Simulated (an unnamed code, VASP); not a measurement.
# Cross-check of Bi2Te3 (Tellurobismuthite) between VASP and the unnamed code, part 2 of 2

Wanted: the spread between two codes on one cell, functional and k mesh.  The cell comes out of the VASP series on this material, whose earlier steps may have relaxed, scaled or displaced it; both programs get it as it stands.

VASP 6.6.1 and the unnamed code.

So far. Step 3 (VASP: band structure, PBE): The run ends at a pressure of -0.01 GPa, with forces up to 0.0089 eV/Å.

## (4) Side by side

Known differences besides the PAW data sets themselves: the data sets hold 78 valence electrons in the unnamed code (default PAW (the set named soft_2) files) and 48 in VASP; the cutoff is 420 eV in the unnamed code and 400 eV in VASP; VASP leaves aspherical gradient terms in its spheres out (LASPH is not set), the unnamed code keeps them. Total energies have different zeros and are not compared.

The two programs side by side:

```
                     quantity  unnamed  VASP  difference
               pressure (GPa)    0.03  -0.01       +0.04
gap over the path points (eV)   0.488  0.479      +0.010
```

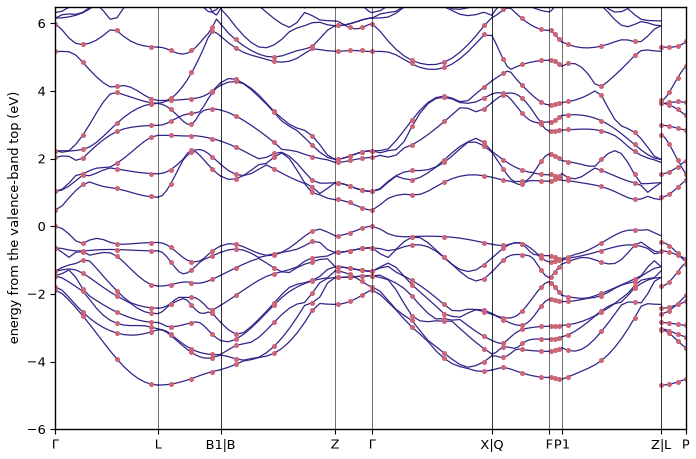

Bands from VASP (lines) and levels from the unnamed code (dots). Dots without a line are higher empty bands that the VASP plot leaves out.

Levels at points of the path, from each program's valence-band top (eV; 4 filled, then empty):

```
k (reciprocal lattice)                                 unnamed                                    VASP
     0.000 0.000 0.000   -1.32 -0.63 -0.63 0.00 0.49 1.03 1.03   -1.33 -0.64 -0.64 0.00 0.48 1.03 1.03
     0.133 0.000 0.000  -1.00 -0.75 -0.73 -0.50 1.24 1.51 1.55  -1.00 -0.75 -0.73 -0.51 1.23 1.51 1.55
     0.300 0.000 0.000  -1.91 -0.89 -0.69 -0.53 1.12 1.70 1.87  -1.91 -0.88 -0.69 -0.53 1.11 1.69 1.87
     0.467 0.000 0.000  -2.41 -1.73 -0.72 -0.48 0.88 1.56 2.64  -2.41 -1.73 -0.73 -0.48 0.87 1.56 2.64
    0.500 0.035 -0.035  -2.28 -1.73 -1.04 -0.62 1.26 1.68 2.69  -2.29 -1.73 -1.05 -0.62 1.25 1.67 2.68
    0.500 0.094 -0.094  -2.09 -1.66 -1.29 -1.04 2.20 2.25 2.68  -2.09 -1.66 -1.29 -1.04 2.19 2.24 2.67
    0.500 0.153 -0.153  -2.48 -1.56 -0.87 -0.73 1.70 2.06 2.59  -2.48 -1.57 -0.88 -0.74 1.69 2.06 2.59
     0.780 0.500 0.220  -2.04 -1.22 -0.67 -0.53 1.40 1.54 2.35  -2.04 -1.23 -0.67 -0.53 1.40 1.53 2.34
     0.673 0.500 0.327  -1.40 -1.23 -0.85 -0.81 1.70 2.05 2.15  -1.40 -1.23 -0.85 -0.82 1.69 2.04 2.15
     0.565 0.500 0.435  -1.05 -0.93 -0.44 -0.14 1.00 1.16 1.36  -1.05 -0.93 -0.45 -0.14 0.99 1.16 1.36
```

At this near-relaxed geometry the largest component of a force difference is 11 meV/Å. Among the levels compared (up to four filled and three empty ones at each point), filled levels agree within 9 meV and empty ones within 16 meV. The unnamed code's pressure holds a Pulay correction of 0.03 GPa; VASP's holds none.

## (5) VASP: single point, PBE

With cell and atoms fixed, the geometry can't cause a difference; cores, projectors, grids and the points listed under the comparison can.

The input, INCAR:

```
SYSTEM = Bi2Te3
PREC = Accurate
ENCUT = 400
EDIFF = 1E-06
NELM = 100
ISMEAR = 0
SIGMA = 0.05
LREAL = .FALSE.
ALGO = Normal
GGA = PE
NBANDS = 64
LORBIT = 11
LWAVE = .FALSE.
LCHARG = .FALSE.
KPAR = 4
LOPTICS = .TRUE.
NEDOS = 1500
CSHIFT = 0.1
```

The input, POSCAR:

```
Bi2Te3
1.0
    2.2215988708      1.2826407060     10.6119677477
   -2.2215988708      1.2826407060     10.6119677477
    0.0000000000     -2.5652814122     10.6119677477
Bi Te
2 3
Direct
    0.3977415864      0.3977415864      0.3977415864
    0.6022584136      0.6022584136      0.6022584136
    0.0000000000      0.0000000000      0.0000000000
    0.2146622156      0.2146622156      0.2146622156
    0.7853377844      0.7853377844      0.7853377844
```

The input, KPOINTS:

```
Automatic mesh
0
Gamma
8 8 8
0 0 0
```

PAW data sets: Bi_d and Te (PBE family, release 64).

The run is started by

```
mpirun -np 4 vasp_std
```

Numbers of over 12 decimals in the logs are rounded to 6 here.

The log of the run:

```text
[... set-up lines as in an earlier step ...]
 entering main loop
       N       E                     dE             d eps       ncg     rms          rms(c)
DAV:   1     0.398013488624E+03    0.39801E+03   -0.16266E+04  8320   0.588E+02
DAV:   2     0.317299754368E+02   -0.36628E+03   -0.34188E+03  8720   0.189E+02
DAV:   3    -0.167192113571E+02   -0.48449E+02   -0.47038E+02  9640   0.786E+01
DAV:   4    -0.186357521391E+02   -0.19165E+01   -0.19120E+01 10136   0.168E+01
[...]
DAV:  11    -0.183994415598E+02   -0.42561E-05   -0.23981E-05 11408   0.189E-02    0.259E-02
DAV:  12    -0.183994501497E+02   -0.85899E-05   -0.18405E-05  8840   0.111E-02    0.785E-03
DAV:  13    -0.183994506591E+02   -0.50939E-06   -0.64948E-07  8384   0.319E-03
   1 F= -.18399451E+02 E0= -.18399451E+02  d E =-.109888E-11
 optical routines
 imaginary and real dielectric function
 recalculating local potential from charge density
 direction            1
 direction            2
 direction            3
```

OUTCAR, selected parts (step 5):

```text
  Total        0.0636947      0.0636947     -0.0111542      0.0000000      0.0000000     -0.0000000
  in kB        0.5624655      0.5624655     -0.0984987      0.0000000      0.0000000     -0.0000000
  external PRESSURE =       0.3421441 kB  Pullay stress =       0.0000000 kB

 POSITION                                       TOTAL-FORCE (eV/Angst)
 -----------------------------------------------------------------------------------
      0.00000     -0.00000     12.66246         0.000000     -0.000000      0.027735
      0.00000     -0.00000     19.17344         0.000000      0.000000     -0.027735
      0.00000      0.00000      0.00000         0.000000      0.000000      0.000000
      0.00000     -0.00000      6.83397         0.000000     -0.000000      0.019070
      0.00000     -0.00000     25.00194         0.000000      0.000000     -0.019070
 -----------------------------------------------------------------------------------
    total drift:                                0.000000      0.000000      0.000000

  FREE ENERGIE OF THE ION-ELECTRON SYSTEM (eV)
  ---------------------------------------------------
  free  energy   TOTEN  =       -18.3994506591 eV

  energy  without entropy=      -18.3994506591  energy(sigma->0) =      -18.39945066

[... 1 part as in an earlier step ...]

[... 2 further parts left out ...]
[key lines of the parts left out:]
E-fermi :   5.4019
```

## (6) the unnamed code: single point, PBE

The same cell, functional, mesh and smearing now go to the unnamed code, which takes its cutoff from its data sets.

The cell comes out of the VASP series on this material, whose earlier steps may have relaxed, scaled or displaced it; both programs get it as it stands.

The input, input.yaml:

```yaml
crystal:
  lattice:
    - [2.2215988708, 1.282640706, 10.6119677477]
    - [-2.2215988708, 1.282640706, 10.6119677477]
    - [0.0, -2.5652814122, 10.6119677477]
  atoms:
    - { symbol: Bi, position: [0.3977415864, 0.3977415864, 0.3977415864] }
    - { symbol: Bi, position: [0.6022584136, 0.6022584136, 0.6022584136] }
    - { symbol: Te, position: [0.0, 0.0, 0.0] }
    - { symbol: Te, position: [0.2146622156, 0.2146622156, 0.2146622156] }
    - { symbol: Te, position: [0.7853377844, 0.7853377844, 0.7853377844] }
hamiltonian:
  xc: pbe
  pseudopotentials: { kind: paw }
kpoints:
  mp_grid: { grid: [8, 8, 8] }
scf:
  occupations: { method: gaussian, width: 0.05 }
  n_extra_bands: 5
output:
  forces: true
  stress: true
  eigenvalues: true
  write_density: true
  write_potential: true
  elf: true
  volumetric_format: npy
```

The run is started by

```
dft run input.yaml --threads 2 --pin off --max-ram 4608MiB --backend cpu --events-out ev --progress --plain --runs-dir out
```

The log of the run:

```text
[...]
Crystal: 5 atoms, lattice volume = 181.434 Å³
Basis set: ecut = 420 eV, 3587 PW (Γ), FFT grids on a1−a2, a2, −a2+a3, exchange–correlation on 60×150×60 points (8 copies of the dense FFT grid, shifted against one another)
Bands: 44, of which v1, the nominal top of the filled ones, is band 39 counted from 1 (38 counted from 0)
Symmetry: 12 space group operations
[...]
k-point 0: bands = [... 35 lower, 6.7567, 7.4422, 7.4422, 8.0824, 8.5662, 9.1135, 9.1135, 10.1209, ... 1 higher]
  k-point 1: bands = [... 35 lower, 7.0623, 7.3454, 7.3590, 7.5617, 9.2832, 9.5545, 9.6472, 10.0575, ... 1 higher]
  k-point 2: bands = [... 35 lower, 6.4931, 7.3068, 7.3913, 7.6490, 9.2458, 9.7943, 9.8139, 10.7114, ... 1 higher]
  k-point 64: bands = [... 35 lower, 6.8909, 7.3028, 7.3028, 7.7912, 8.8835, 9.3707, 9.3707, 9.9699, ... 1 higher]
[key lines of the parts left out:]
SCF converged after 7 iterations
Free energy (F): -45734.175691 eV
Fermi energy:    8.324290 eV
P = ⅓ Tr σ = 0.0690 GPa (0.690 kbar)
```

Wall time 20 s (2 threads of Arm Neoverse V1, shared host); peak memory 0.64 GiB; 39 s of CPU time.

The run ends at a pressure of 0.07 GPa, with forces up to 0.037 eV/Å.

## (7) Comparison

Compared:

```
              quantity  unnamed  VASP  difference
        pressure (GPa)    0.07   0.03       +0.03
gap on the k mesh (eV)   0.484  0.474      +0.010
```

At this near-relaxed geometry the largest component of a force difference is 10 meV/Å. The unnamed code's pressure holds a Pulay correction of 0.03 GPa; VASP's holds none.

## (8) Summary of results

* difference in gap over the path points (band structure, PBE): 0.0095 eV
* difference in gap on the k mesh (single point, PBE): 0.0097 eV

What this shows: The difference in gap on the k mesh is 0.0097 eV (single point, PBE), within the 0.08 eV picked in this series as the mark of a large difference. How closely two codes agree says nothing of how well the functional describes the real material.

[Lines on the potential files, build, host, timing and source positions are cut from VASP's logs without a mark.]

[Logs are printed without paths, hosts, clocks, repeated set-up lines and the standing remarks that a program may print on its own settings, such as how far it seeks lower states.]

[Hosts, paths, dates, database ids (printed as entryN), source tags and the programs' standing remarks are cut or masked in the printed files.]
